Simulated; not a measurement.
PbSe

Input file:

```
crystal:
  lattice:
    - [0.0, 3.05146153783, 3.05146153783]
    - [3.05146153783, 0.0, 3.05146153783]
    - [3.05146153783, 3.05146153783, 0.0]
  atoms:
    - { symbol: Pb, position: [0.0, 0.0, 0.0] }
    - { symbol: Se, position: [0.5, 0.5, 0.5] }
kpoints:
  mp_grid: { grid: [14, 14, 14] }
scf:
  occupations: { method: fixed }
hamiltonian:
  xc: pbesol
  pseudopotentials: { kind: paw }
relax:
  f_tol: 0.002
  max_steps: 80
  cell: { p_target: 2 }
output:
  forces: true
  stress: true
  write_density: true
  write_potential: true
  elf: true
  volumetric_format: npy
```

Run with:

```sh
dft run input.yaml --threads 1 --pin off --max-ram 3072MiB --backend cpu --events-out ev --progress --plain --runs-dir out
```

Below, planes, directions and counts refer to the conventional cell (a = 6.03 Å, b = 6.03 Å, c = 6.03 Å, α = 90.00°, β = 90.00°, γ = 90.00°).

The fields are those of the run's last geometry, not of the input's.

Space group Fm-3m.

All numbers below come from DFT, PBEsol, PAW with the program's default frozen-core files, scalar-relativistic; relaxation of cell and atoms.

Core electrons are frozen (PAW), and the valence fields are smoothed inside the atomic spheres.

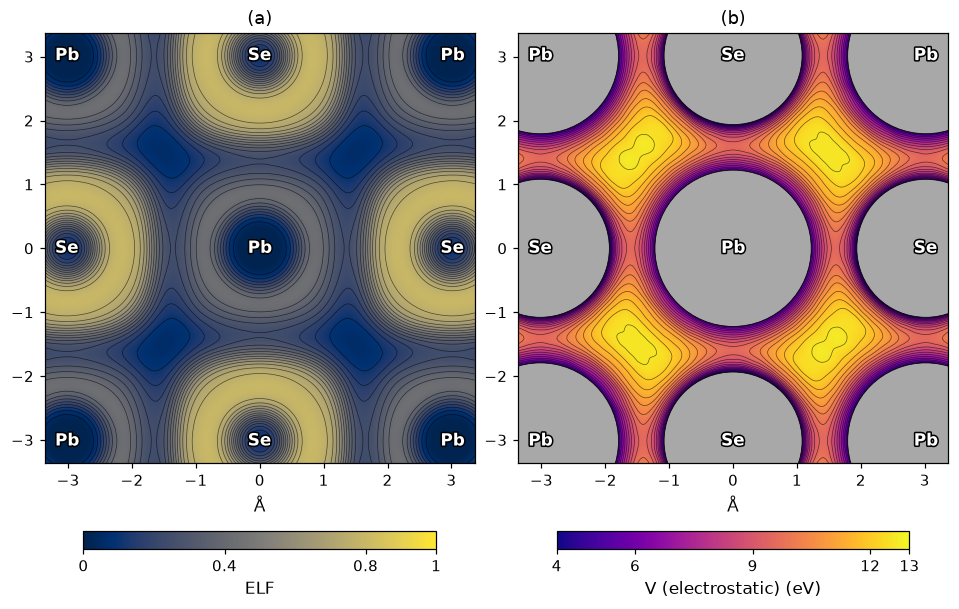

Figure 1. (a) ELF; (b) electrostatic potential energy of an electron on the (010) plane of the conventional cell. Grey discs cover the atomic cores in the potential map.

Interpret the plot.

Answer.
- The section cuts through Pb and Se sites.
- Pb–Se (3.02 Å): the ELF is about 0.30 at the midpoint.
- Outside the cores the potential energy rises away from the atoms and is highest about 1.9 Å from the nearest atoms; its zero is arbitrary.

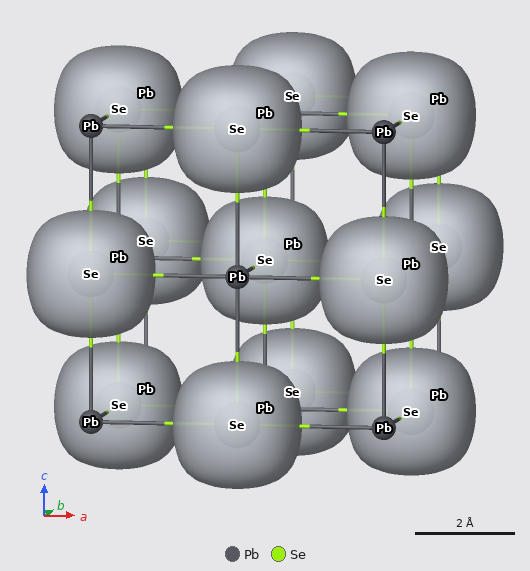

Figure 2. Isosurface of the ELF at 0.55 (grey), seen slightly off an axis. Core shells and regions of very low density are left out. Sticks mark near contacts.

Describe the localisation domains.

Answer. The ELF exceeds this value in four regions wrapped around Se (the valence shell of each), counted in one cell of 8 atoms. Regions shared between cells count once.

Cost: the PBEsol relaxation behind this (2 atoms in its input) took 28 s (wall time) on one thread of Arm Neoverse V1, with a peak memory of 0.41 GiB. The host was shared, and the program was a development build.
